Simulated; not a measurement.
# SiNH₂ (doublet): PBE, revPBE, r2SCAN, PBE0, B3LYP over a scan of the distance Si1–N2, cc-pVTZ, part 2 of 3

Gaussian basis; cc-pVTZ, all electrons in the functionals.

### 16 r2SCAN, 1.831 Å

in.yaml reads:

```yaml
crystal:
  periodic: [false, false, false]
  atoms:
    - {symbol: Si, position_ang: [0.000000, 0.000000, 0.691132]}
    - {symbol: N, position_ang: [0.000000, 0.000000, -1.139868]}
    - {symbol: H, position_ang: [0.000000, 0.834992, -1.708931]}
    - {symbol: H, position_ang: [0.000000, -0.834993, -1.708931]}
basis:
  gaussian: {orbitals: cc-pVTZ}
magnetization: {spin_polarized: true, initial_magnetization: 1}
hamiltonian: {xc: {name: r2SCAN}}
output: {forces: true}
```

The run is started by

```sh
$ dft run in.yaml --threads 2 --pin off --events-out ev --progress --plain --max-ram 16896MiB --backend cuda --devices 0, --max-vram 18GiB
```

Output:

```text
Functional definition: r2SCAN
  name "r2SCAN"
  cite "Furness, Kaplan, Ning, Perdew & Sun, J. Phys. Chem. Lett. 11, 8208 (2020) doi:10.1021/acs.jpclett.0c02405"
  cite "Furness, Kaplan, Ning, Perdew & Sun, J. Phys. Chem. Lett. 11, 9248 (2020) doi:10.1021/acs.jpclett.0c03077"
  parent r2scan
  parameter k0 = 0.174
  parameter k1 = 0.065
  parameter a1 = 4.9479
  exchange = r2scan_x(k0 = k0, k1 = k1, a1 = a1)
  correlation = r2scan_c
570 factors; their error is unknown
mean field evaluation 1: about -9389.8372 eV, gradient 4.6e1 eV
mean field evaluation 2: about -9338.6068 eV, gradient 9.1e1 eV
mean field evaluation 4: about -9397.9716 eV, gradient 4.5e0 eV
mean field evaluation 8: about -9398.1169 eV, gradient 4.0e-2 eV
mean field evaluation 16: about -9398.0913 eV, gradient 1.7e-4 eV
mean field evaluation 32: about -9397.8884 eV, gradient 3.9e0 eV
mean field -9398.09128970 eV, -345.3734846415 hartree, gradient 5.4e-5 eV, S^2 0.762225; 3 other end points of the search recorded, 0 dependent functions left out
the calculation of the forces begins
reference -9398.09129987 eV, -345.3734850151 hartree; 12, 11 occupied and 80, 81 virtual orbitals, 570 factors
Total energy: -9398.09129987 eV, -345.3734850151 hartree
Atom 0 at     0.000000     0.000000     0.691132 Å, force     0.000000    -0.000000    -2.447471 eV/Å
Atom 1 at     0.000000     0.000000    -1.139868 Å, force    -0.000000    -0.000000     2.300596 eV/Å
Atom 2 at     0.000000     0.834992    -1.708931 Å, force     0.000000     0.026584     0.073438 eV/Å
Atom 3 at     0.000000    -0.834993    -1.708931 Å, force     0.000000    -0.026584     0.073438 eV/Å
Dipole moment:     0.000000     0.000000    -0.380759 e Å
```

Wall time 2.1 s (1 × H100 (card shared with other runs) with 2 threads of AMD EPYC 7R13, shared host); peak host memory 0.81 GiB.

From the report: ⟨S²⟩ of the determinant 0.762 (pure doublet: 0.75).

From 1.706 Å: +3.7 kcal/mol.

### 17 r2SCAN, 2.315 Å

in.yaml reads:

```yaml
crystal:
  periodic: [false, false, false]
  atoms:
    - {symbol: Si, position_ang: [0.000000, 0.000000, 0.866949]}
    - {symbol: N, position_ang: [0.000000, 0.000000, -1.448051]}
    - {symbol: H, position_ang: [0.000000, 0.834992, -2.017114]}
    - {symbol: H, position_ang: [0.000000, -0.834993, -2.017114]}
basis:
  gaussian: {orbitals: cc-pVTZ}
magnetization: {spin_polarized: true, initial_magnetization: 1}
hamiltonian: {xc: {name: r2SCAN}}
output: {forces: true}
```

Launched as before.

Output:

```text
Functional definition: r2SCAN
  name "r2SCAN"
  cite "Furness, Kaplan, Ning, Perdew & Sun, J. Phys. Chem. Lett. 11, 8208 (2020) doi:10.1021/acs.jpclett.0c02405"
  cite "Furness, Kaplan, Ning, Perdew & Sun, J. Phys. Chem. Lett. 11, 9248 (2020) doi:10.1021/acs.jpclett.0c03077"
  parent r2scan
  parameter k0 = 0.174
  parameter k1 = 0.065
  parameter a1 = 4.9479
  exchange = r2scan_x(k0 = k0, k1 = k1, a1 = a1)
  correlation = r2scan_c
570 factors; their error is unknown
mean field evaluation 1: about -9385.1426 eV, gradient 5.0e1 eV
mean field evaluation 2: about -9255.2680 eV, gradient 1.1e2 eV
mean field evaluation 4: about -9389.7713 eV, gradient 3.1e1 eV
mean field evaluation 8: about -9396.2036 eV, gradient 1.1e-1 eV
mean field evaluation 16: about -9396.1797 eV, gradient 2.3e-2 eV
mean field evaluation 32: about -9395.5844 eV, gradient 4.0e0 eV
mean field evaluation 64: about -9395.7241 eV, gradient 4.4e0 eV
mean field -9396.17972837 eV, -345.3032360581 hartree, gradient 1.9e-5 eV, S^2 0.789700; 7 other end points of the search recorded, 0 dependent functions left out
the calculation of the forces begins
reference -9396.17973891 eV, -345.3032364457 hartree; 12, 11 occupied and 80, 81 virtual orbitals, 570 factors
Total energy: -9396.17973891 eV, -345.3032364457 hartree
Atom 0 at     0.000000     0.000000     0.866949 Å, force     0.000000     0.000000    -4.179928 eV/Å
Atom 1 at     0.000000     0.000000    -1.448051 Å, force    -0.000000    -0.000000     3.766726 eV/Å
Atom 2 at     0.000000     0.834992    -2.017114 Å, force     0.000000     0.104237     0.206601 eV/Å
Atom 3 at     0.000000    -0.834993    -2.017114 Å, force     0.000000    -0.104237     0.206601 eV/Å
Dipole moment:     0.000000     0.000000    -0.005164 e Å
```

It took 3.3 s on 1 × H100 (card shared with other runs) with 2 threads of AMD EPYC 7R13, shared host; peak host memory 0.81 GiB.

From the report: ⟨S²⟩ of the determinant 0.790 (pure doublet: 0.75).

From 1.706 Å: +47.7 kcal/mol.

### 18 r2SCAN, 3.082 Å

in.yaml reads:

```yaml
crystal:
  periodic: [false, false, false]
  atoms:
    - {symbol: Si, position_ang: [0.000000, 0.000000, 1.145567]}
    - {symbol: N, position_ang: [0.000000, 0.000000, -1.936433]}
    - {symbol: H, position_ang: [0.000000, 0.834992, -2.505496]}
    - {symbol: H, position_ang: [0.000000, -0.834993, -2.505496]}
basis:
  gaussian: {orbitals: cc-pVTZ}
magnetization: {spin_polarized: true, initial_magnetization: 1}
hamiltonian: {xc: {name: r2SCAN}}
```

The command is unchanged.

Output, cut to the lines that bear on the results:

```text
Functional definition: r2SCAN
  name "r2SCAN"
  cite "Furness, Kaplan, Ning, Perdew & Sun, J. Phys. Chem. Lett. 11, 8208 (2020) doi:10.1021/acs.jpclett.0c02405"
  cite "Furness, Kaplan, Ning, Perdew & Sun, J. Phys. Chem. Lett. 11, 9248 (2020) doi:10.1021/acs.jpclett.0c03077"
  parent r2scan
[...]
570 factors; their error is unknown
[...]
mean field -9394.27755602 eV, -345.2333325137 hartree, gradient 2.4e-5 eV, S^2 1.590737; 12 other end points of the search recorded, 0 dependent functions left out
reference -9394.27756709 eV, -345.2333329203 hartree; 12, 11 occupied and 80, 81 virtual orbitals, 570 factors
Total energy: -9394.27756709 eV, -345.2333329203 hartree
```

It took 12 s on 1 × H100 (card shared with other runs) with 2 threads of AMD EPYC 7R13, shared host; peak host memory 0.81 GiB.

From the report: ⟨S²⟩ of the determinant 1.591 (pure doublet: 0.75). The determinant of r2SCAN (⟨S²⟩ 1.59) is far from a pure spin state, so its energy mixes those of several spin states; that is harmless only where they are near-degenerate.

From 1.706 Å: +91.6 kcal/mol.

### 19 r2SCAN, 4.502 Å

in.yaml reads:

```yaml
crystal:
  periodic: [false, false, false]
  atoms:
    - {symbol: Si, position_ang: [0.000000, 0.000000, 3.661032]}
    - {symbol: N, position_ang: [0.000000, 0.000000, -0.840968]}
    - {symbol: H, position_ang: [0.000000, 0.834992, -1.410032]}
    - {symbol: H, position_ang: [0.000000, -0.834993, -1.410032]}
basis:
  gaussian: {orbitals: cc-pVTZ}
magnetization: {spin_polarized: true, initial_magnetization: 1}
hamiltonian: {xc: {name: r2SCAN}}
```

The command is unchanged.

Output, cut to the lines that bear on the results:

```text
Functional definition: r2SCAN
  name "r2SCAN"
  cite "Furness, Kaplan, Ning, Perdew & Sun, J. Phys. Chem. Lett. 11, 8208 (2020) doi:10.1021/acs.jpclett.0c02405"
  cite "Furness, Kaplan, Ning, Perdew & Sun, J. Phys. Chem. Lett. 11, 9248 (2020) doi:10.1021/acs.jpclett.0c03077"
  parent r2scan
[...]
570 factors; their error is unknown
[...]
mean field -9393.80447958 eV, -345.2159472750 hartree, gradient 2.0e-6 eV, S^2 1.763473; 14 other end points of the search recorded, 0 dependent functions left out
reference -9393.80449253 eV, -345.2159477510 hartree; 12, 11 occupied and 80, 81 virtual orbitals, 570 factors
Total energy: -9393.80449253 eV, -345.2159477510 hartree
```

Run time: 6.5 s. Hardware: 1 × H100 (card shared with other runs) with 2 threads of AMD EPYC 7R13, shared host; peak host memory 0.82 GiB.

From the report: ⟨S²⟩ of the determinant 1.763 (pure doublet: 0.75). The determinant of r2SCAN (⟨S²⟩ 1.76) is far from a pure spin state, so its energy mixes those of several spin states; that is harmless only where they are near-degenerate.

From 1.706 Å: +102.5 kcal/mol.

### 20 PBE0, 1.507 Å

in.yaml reads:

```yaml
crystal:
  periodic: [false, false, false]
  atoms:
    - {symbol: Si, position_ang: [0.000000, 0.000000, 0.573437]}
    - {symbol: N, position_ang: [0.000000, 0.000000, -0.933563]}
    - {symbol: H, position_ang: [0.000000, 0.834992, -1.502626]}
    - {symbol: H, position_ang: [0.000000, -0.834993, -1.502626]}
basis:
  gaussian: {orbitals: cc-pVTZ}
magnetization: {spin_polarized: true, initial_magnetization: 1}
hamiltonian: {xc: {name: PBE0}}
output: {orbitals: {seedname: orbitals}}
```

The command is unchanged.

Output, cut to the lines that bear on the results:

```text
Functional definition: PBE0
  name "PBE0"
  cite "Adamo & Barone, J. Chem. Phys. 110, 6158 (1999) doi:10.1063/1.478522"
  cite "Perdew, Burke & Ernzerhof, Phys. Rev. Lett. 77, 3865 (1996) doi:10.1103/PhysRevLett.77.3865"
  parent pbe
[...]
582 factors; their error is unknown
[...]
mean field -9393.92938650 eV, -345.2205375199 hartree, gradient 4.0e-5 eV, S^2 0.759273; 1 other end points of the search recorded, 0 dependent functions left out
reference -9393.92940664 eV, -345.2205382599 hartree; 12, 11 occupied and 80, 81 virtual orbitals, 582 factors
Total energy: -9393.92940664 eV, -345.2205382599 hartree
```

Run time: 2.6 s. Hardware: 1 × H100 (card shared with other runs) with 2 threads of AMD EPYC 7R13, shared host; peak host memory 0.81 GiB.

From the report: ⟨S²⟩ of the determinant 0.759 (pure doublet: 0.75).

### 21 PBE0, 1.706 Å

in.yaml reads:

```yaml
crystal:
  periodic: [false, false, false]
  atoms:
    - {symbol: Si, position_ang: [0.000000, 0.000000, 0.645532]}
    - {symbol: N, position_ang: [0.000000, 0.000000, -1.059936]}
    - {symbol: H, position_ang: [0.000000, 0.834992, -1.628999]}
    - {symbol: H, position_ang: [0.000000, -0.834993, -1.628999]}
basis:
  gaussian: {orbitals: cc-pVTZ}
magnetization: {spin_polarized: true, initial_magnetization: 1}
hamiltonian: {xc: {name: PBE0}}
output: {forces: true, orbitals: {seedname: orbitals}}
```

Same command.

Output, cut to the lines that bear on the results:

```text
Functional definition: PBE0
  name "PBE0"
  cite "Adamo & Barone, J. Chem. Phys. 110, 6158 (1999) doi:10.1063/1.478522"
  cite "Perdew, Burke & Ernzerhof, Phys. Rev. Lett. 77, 3865 (1996) doi:10.1103/PhysRevLett.77.3865"
  parent pbe
[...]
582 factors; their error is unknown
[...]
mean field -9394.77903727 eV, -345.2517616097 hartree, gradient 4.7e-5 eV, S^2 0.759411; 1 other end points of the search recorded, 0 dependent functions left out
[...]
Total energy: -9394.77905797 eV, -345.2517623706 hartree
Atom 0 at     0.000000     0.000000     0.645532 Å, force     0.000000    -0.000000     0.127624 eV/Å
Atom 1 at     0.000000     0.000000    -1.059936 Å, force    -0.000000    -0.000000    -0.143552 eV/Å
Atom 2 at     0.000000     0.834992    -1.628999 Å, force     0.000000    -0.030092     0.007964 eV/Å
Atom 3 at     0.000000    -0.834993    -1.628999 Å, force     0.000000     0.030092     0.007964 eV/Å
Dipole moment:     0.000000     0.000000    -0.463025 e Å
```

Run time: 3.2 s. Hardware: 1 × H100 (card shared with other runs) with 2 threads of AMD EPYC 7R13, shared host; peak host memory 0.82 GiB.

From the report: ⟨S²⟩ of the determinant 0.759 (pure doublet: 0.75).

### 22 PBE0, 1.831 Å

in.yaml reads:

```yaml
crystal:
  periodic: [false, false, false]
  atoms:
    - {symbol: Si, position_ang: [0.000000, 0.000000, 0.691132]}
    - {symbol: N, position_ang: [0.000000, 0.000000, -1.139868]}
    - {symbol: H, position_ang: [0.000000, 0.834992, -1.708931]}
    - {symbol: H, position_ang: [0.000000, -0.834993, -1.708931]}
basis:
  gaussian: {orbitals: cc-pVTZ}
magnetization: {spin_polarized: true, initial_magnetization: 1}
hamiltonian: {xc: {name: PBE0}}
output: {forces: true, orbitals: {seedname: orbitals}}
```

Launched as before.

Output, cut to the lines that bear on the results:

```text
Functional definition: PBE0
  name "PBE0"
  cite "Adamo & Barone, J. Chem. Phys. 110, 6158 (1999) doi:10.1063/1.478522"
  cite "Perdew, Burke & Ernzerhof, Phys. Rev. Lett. 77, 3865 (1996) doi:10.1103/PhysRevLett.77.3865"
  parent pbe
[...]
582 factors; their error is unknown
[...]
mean field -9394.60758820 eV, -345.2454609725 hartree, gradient 2.8e-5 eV, S^2 0.759678; 1 other end points of the search recorded, 0 dependent functions left out
[...]
Total energy: -9394.60760907 eV, -345.2454617396 hartree
Atom 0 at     0.000000     0.000000     0.691132 Å, force     0.000000     0.000000    -2.560590 eV/Å
Atom 1 at     0.000000     0.000000    -1.139868 Å, force    -0.000000    -0.000000     2.313317 eV/Å
Atom 2 at     0.000000     0.834992    -1.708931 Å, force     0.000000    -0.016226     0.123636 eV/Å
Atom 3 at     0.000000    -0.834993    -1.708931 Å, force     0.000000     0.016226     0.123636 eV/Å
Dipole moment:     0.000000    -0.000000    -0.347799 e Å
```

It took 1.6 s on 1 × H100 (card shared with other runs) with 2 threads of AMD EPYC 7R13, shared host; peak host memory 0.81 GiB.

From the report: ⟨S²⟩ of the determinant 0.760 (pure doublet: 0.75).

From 1.706 Å: +4.0 kcal/mol.

### 23 PBE0, 2.315 Å

in.yaml reads:

```yaml
crystal:
  periodic: [false, false, false]
  atoms:
    - {symbol: Si, position_ang: [0.000000, 0.000000, 0.866949]}
    - {symbol: N, position_ang: [0.000000, 0.000000, -1.448051]}
    - {symbol: H, position_ang: [0.000000, 0.834992, -2.017114]}
    - {symbol: H, position_ang: [0.000000, -0.834993, -2.017114]}
basis:
  gaussian: {orbitals: cc-pVTZ}
magnetization: {spin_polarized: true, initial_magnetization: 1}
hamiltonian: {xc: {name: PBE0}}
output: {forces: true, orbitals: {seedname: orbitals}}
```

The command is unchanged.

Output, cut to the lines that bear on the results:

```text
Functional definition: PBE0
  name "PBE0"
  cite "Adamo & Barone, J. Chem. Phys. 110, 6158 (1999) doi:10.1063/1.478522"
  cite "Perdew, Burke & Ernzerhof, Phys. Rev. Lett. 77, 3865 (1996) doi:10.1103/PhysRevLett.77.3865"
  parent pbe
[...]
582 factors; their error is unknown
[...]
mean field -9392.62274551 eV, -345.1725193491 hartree, gradient 8.2e-6 eV, S^2 0.793055; 3 other end points of the search recorded, 0 dependent functions left out
[...]
Total energy: -9392.62276786 eV, -345.1725201706 hartree
Atom 0 at     0.000000     0.000000     0.866949 Å, force     0.000000     0.000000    -4.368639 eV/Å
Atom 1 at     0.000000     0.000000    -1.448051 Å, force     0.000000    -0.000000     3.877223 eV/Å
Atom 2 at     0.000000     0.834992    -2.017114 Å, force    -0.000000     0.053609     0.245708 eV/Å
Atom 3 at     0.000000    -0.834993    -2.017114 Å, force    -0.000000    -0.053609     0.245708 eV/Å
Dipole moment:     0.000000     0.000000     0.070939 e Å
```

It took 1.9 s on 1 × H100 (card shared with other runs) with 2 threads of AMD EPYC 7R13, shared host; peak host memory 0.81 GiB.

From the report: ⟨S²⟩ of the determinant 0.793 (pure doublet: 0.75).

From 1.706 Å: +49.7 kcal/mol.

### 24 PBE0, 3.082 Å

in.yaml reads:

```yaml
crystal:
  periodic: [false, false, false]
  atoms:
    - {symbol: Si, position_ang: [0.000000, 0.000000, 1.145567]}
    - {symbol: N, position_ang: [0.000000, 0.000000, -1.936433]}
    - {symbol: H, position_ang: [0.000000, 0.834992, -2.505496]}
    - {symbol: H, position_ang: [0.000000, -0.834993, -2.505496]}
basis:
  gaussian: {orbitals: cc-pVTZ}
magnetization: {spin_polarized: true, initial_magnetization: 1}
hamiltonian: {xc: {name: PBE0}}
output: {orbitals: {seedname: orbitals}}
```

Same command.

Output, cut to the lines that bear on the results:

```text
Functional definition: PBE0
  name "PBE0"
  cite "Adamo & Barone, J. Chem. Phys. 110, 6158 (1999) doi:10.1063/1.478522"
  cite "Perdew, Burke & Ernzerhof, Phys. Rev. Lett. 77, 3865 (1996) doi:10.1103/PhysRevLett.77.3865"
  parent pbe
[...]
582 factors; their error is unknown
[...]
mean field -9390.72225329 eV, -345.1026775482 hartree, gradient 2.6e-5 eV, S^2 1.653948; 10 other end points of the search recorded, 0 dependent functions left out
reference -9390.72227963 eV, -345.1026785162 hartree; 12, 11 occupied and 80, 81 virtual orbitals, 582 factors
Total energy: -9390.72227963 eV, -345.1026785162 hartree
```

Run time: 7.5 s. Hardware: 1 × H100 (card shared with other runs) with 2 threads of AMD EPYC 7R13, shared host; peak host memory 0.82 GiB.

From the report: ⟨S²⟩ of the determinant 1.654 (pure doublet: 0.75). The determinant of PBE0 (⟨S²⟩ 1.65) is far from a pure spin state, so its energy mixes those of several spin states; that is harmless only where they are near-degenerate.

From 1.706 Å: +93.6 kcal/mol.

Orbitals, density, ELF and potential are computed afterwards from the orbital file.

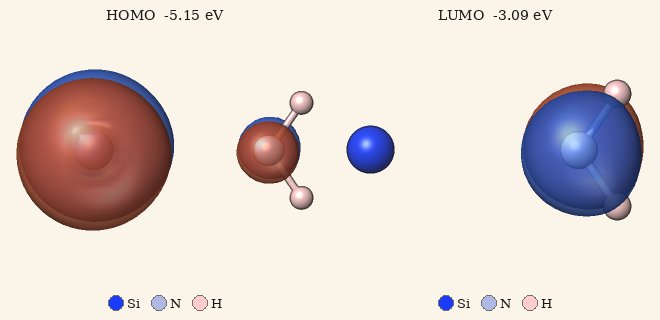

Frontier orbitals at PBE0/cc-pVTZ (alpha spin); each surface holds 70 % of the orbital's density, blue and red mark the sign.

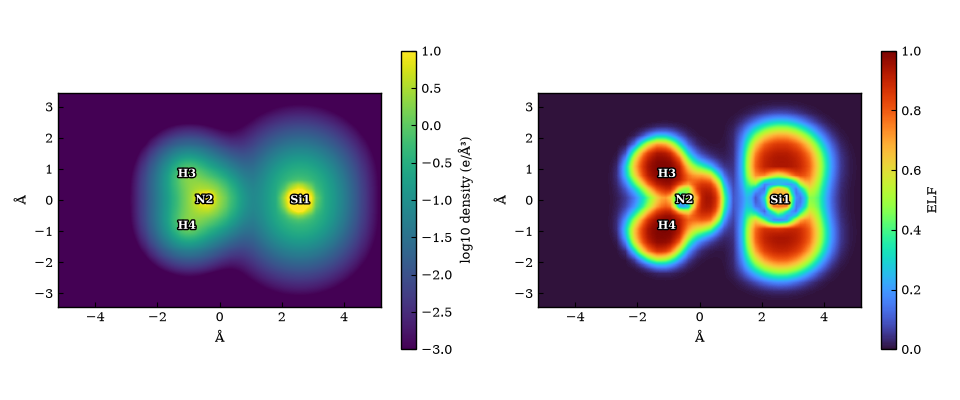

Density (left) and ELF (right) in a plane through or near 4 of the atoms.

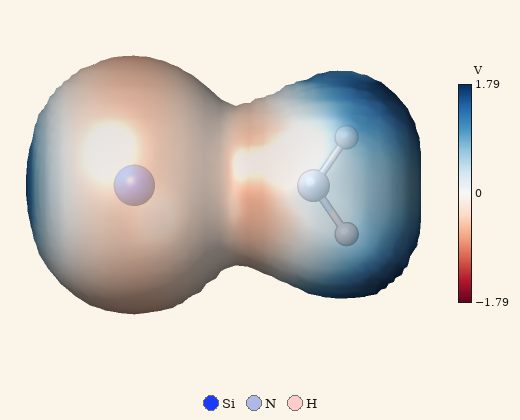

The potential that a unit positive charge feels on the 0.002 e/bohr³ surface, from -0.62 V near N2 to 1.79 V near H4.

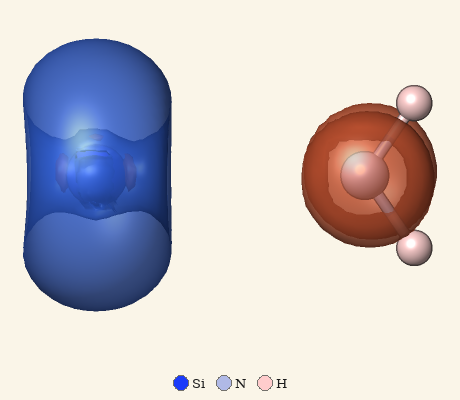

Spin density at ±0.06 e/Å³ (alpha excess blue, beta excess red).

### 25 PBE0, 4.502 Å

in.yaml reads:

```yaml
crystal:
  periodic: [false, false, false]
  atoms:
    - {symbol: Si, position_ang: [0.000000, 0.000000, 3.661032]}
    - {symbol: N, position_ang: [0.000000, 0.000000, -0.840968]}
    - {symbol: H, position_ang: [0.000000, 0.834992, -1.410032]}
    - {symbol: H, position_ang: [0.000000, -0.834993, -1.410032]}
basis:
  gaussian: {orbitals: cc-pVTZ}
magnetization: {spin_polarized: true, initial_magnetization: 1}
hamiltonian: {xc: {name: PBE0}}
output: {orbitals: {seedname: orbitals}}
```

Launched as before.

Output, cut to the lines that bear on the results:

```text
Functional definition: PBE0
  name "PBE0"
  cite "Adamo & Barone, J. Chem. Phys. 110, 6158 (1999) doi:10.1063/1.478522"
  cite "Perdew, Burke & Ernzerhof, Phys. Rev. Lett. 77, 3865 (1996) doi:10.1103/PhysRevLett.77.3865"
  parent pbe
[...]
582 factors; their error is unknown
[...]
mean field -9390.31750216 eV, -345.0878032185 hartree, gradient 3.9e-6 eV, S^2 1.758724; 8 other end points of the search recorded, 0 dependent functions left out
reference -9390.31753215 eV, -345.0878043207 hartree; 12, 11 occupied and 80, 81 virtual orbitals, 582 factors
Total energy: -9390.31753215 eV, -345.0878043207 hartree
```

It took 2.8 s on 1 × H100 (card shared with other runs) with 2 threads of AMD EPYC 7R13, shared host; peak host memory 0.82 GiB.

From the report: ⟨S²⟩ of the determinant 1.759 (pure doublet: 0.75). The determinant of PBE0 (⟨S²⟩ 1.76) is far from a pure spin state, so its energy mixes those of several spin states; that is harmless only where they are near-degenerate.

From 1.706 Å: +102.9 kcal/mol.

### 26 B3LYP, 1.507 Å

in.yaml reads:

```yaml
crystal:
  periodic: [false, false, false]
  atoms:
    - {symbol: Si, position_ang: [0.000000, 0.000000, 0.573437]}
    - {symbol: N, position_ang: [0.000000, 0.000000, -0.933563]}
    - {symbol: H, position_ang: [0.000000, 0.834992, -1.502626]}
    - {symbol: H, position_ang: [0.000000, -0.834993, -1.502626]}
basis:
  gaussian: {orbitals: cc-pVTZ}
magnetization: {spin_polarized: true, initial_magnetization: 1}
hamiltonian: {xc: {name: B3LYP}}
```

The command is unchanged.

Output, cut to the lines that bear on the results:

```text
Functional definition: B3LYP
  name "B3LYP"
  cite "Stephens, Devlin, Chabalowski & Frisch, J. Phys. Chem. 98, 11623 (1994) doi:10.1021/j100096a001"
  cite "Becke, Phys. Rev. A 38, 3098 (1988) doi:10.1103/PhysRevA.38.3098"
  cite "Lee, Yang & Parr, Phys. Rev. B 37, 785 (1988) doi:10.1103/PhysRevB.37.785"
  cite "Vosko, Wilk & Nusair, Can. J. Phys. 58, 1200 (1980) doi:10.1139/p80-159"
[...]
579 factors; their error is unknown
[...]
mean field -9399.61624000 eV, -345.4295255311 hartree, gradient 4.9e-5 eV, S^2 0.756096; 1 other end points of the search recorded, 0 dependent functions left out
reference -9399.61640965 eV, -345.4295317660 hartree; 12, 11 occupied and 80, 81 virtual orbitals, 579 factors
Total energy: -9399.61640965 eV, -345.4295317660 hartree
```

Wall time 1.8 s (1 × H100 (card shared with other runs) with 2 threads of AMD EPYC 7R13, shared host); peak host memory 0.81 GiB.

From the report: ⟨S²⟩ of the determinant 0.756 (pure doublet: 0.75).

### 27 B3LYP, 1.706 Å

in.yaml reads:

```yaml
crystal:
  periodic: [false, false, false]
  atoms:
    - {symbol: Si, position_ang: [0.000000, 0.000000, 0.645532]}
    - {symbol: N, position_ang: [0.000000, 0.000000, -1.059936]}
    - {symbol: H, position_ang: [0.000000, 0.834992, -1.628999]}
    - {symbol: H, position_ang: [0.000000, -0.834993, -1.628999]}
basis:
  gaussian: {orbitals: cc-pVTZ}
magnetization: {spin_polarized: true, initial_magnetization: 1}
hamiltonian: {xc: {name: B3LYP}}
```

Launched as before.

Output, cut to the lines that bear on the results:

```text
Functional definition: B3LYP
  name "B3LYP"
  cite "Stephens, Devlin, Chabalowski & Frisch, J. Phys. Chem. 98, 11623 (1994) doi:10.1021/j100096a001"
  cite "Becke, Phys. Rev. A 38, 3098 (1988) doi:10.1103/PhysRevA.38.3098"
  cite "Lee, Yang & Parr, Phys. Rev. B 37, 785 (1988) doi:10.1103/PhysRevB.37.785"
  cite "Vosko, Wilk & Nusair, Can. J. Phys. 58, 1200 (1980) doi:10.1139/p80-159"
[...]
579 factors; their error is unknown
[...]
mean field -9400.49776741 eV, -345.4619210662 hartree, gradient 2.8e-5 eV, S^2 0.756155; 1 other end points of the search recorded, 0 dependent functions left out
reference -9400.49794019 eV, -345.4619274158 hartree; 12, 11 occupied and 80, 81 virtual orbitals, 579 factors
Total energy: -9400.49794019 eV, -345.4619274158 hartree
```

It took 2.6 s on 1 × H100 (card shared with other runs) with 2 threads of AMD EPYC 7R13, shared host; peak host memory 0.81 GiB.

From the report: ⟨S²⟩ of the determinant 0.756 (pure doublet: 0.75).

[end of part 2 of 3]
